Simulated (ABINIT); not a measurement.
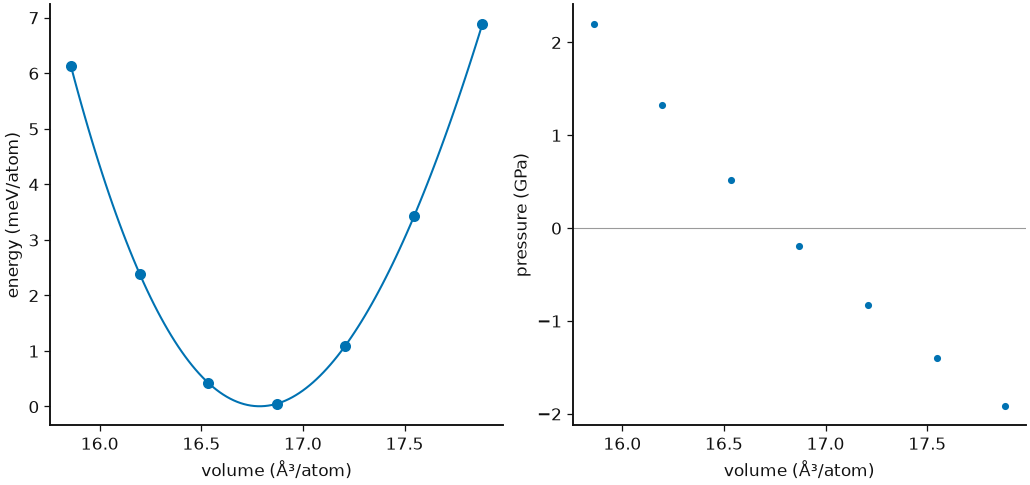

The plot gives the computed energy and pressure against volume for LiCl, space group Fm-3m (No. 225).

Starting cell:
```yaml
crystal:
  lattice:
    - [0.00000, 2.56477, 2.56477]
    - [2.56477, 0.00000, 2.56477]
    - [2.56477, 2.56477, 0.00000]
  atoms:
    - { symbol: Cl, position: [0.50000, 0.50000, 0.50000] }
    - { symbol: Li, position: [0.00000, 0.00000, 0.00000] }
```

How it was computed, with ABINIT 10.8.3: plane-wave DFT, no spin polarisation; energies at scaled volumes of the given cell, shape and fractions fixed, counted from the fit's minimum, third-order Birch-Murnaghan fit. Level: r2SCAN.

k mesh 7×7×7; occupations Fermi–Dirac; smearing width 0.05 eV; potentials SG15 NC PBE v1.2; wave cutoff 979.6 eV.

### What equilibrium volume and bulk modulus follow from the curve?

A third-order Birch–Murnaghan fit gives V0 = 16.79 Å³/atom, B0 = 34.5 GPa and B′ = 4.4.

### How does the pressure vary with volume?

It falls from 2.20 GPa at volume 15.86 Å³/atom to −1.92 GPa at 17.88 Å³/atom, and changes sign near 16.78 Å³/atom.

Limits of the calculation: meta gga on norm conserving file of another functional; pressures at fixed basis lie under the slope of the energies.

The computed values:

```
volume (Å³/atom)  energy (meV/atom)  pressure (GPa)
           15.86               6.13            2.20
           16.20               2.39            1.32
           16.53               0.42            0.52
           16.87               0.04           -0.19
           17.21               1.09           -0.83
           17.55               3.42           -1.40
           17.88               6.89           -1.92
```

Timing: the r2SCAN equation of state behind this (2 atoms in its input) took 80 s of wall time on 4 MPI ranks of Arm Neoverse V2. Launch command: `mpirun --bind-to none -np 4 abinit run.abi > log 2>&1`. The host was shared, so the time is rough.
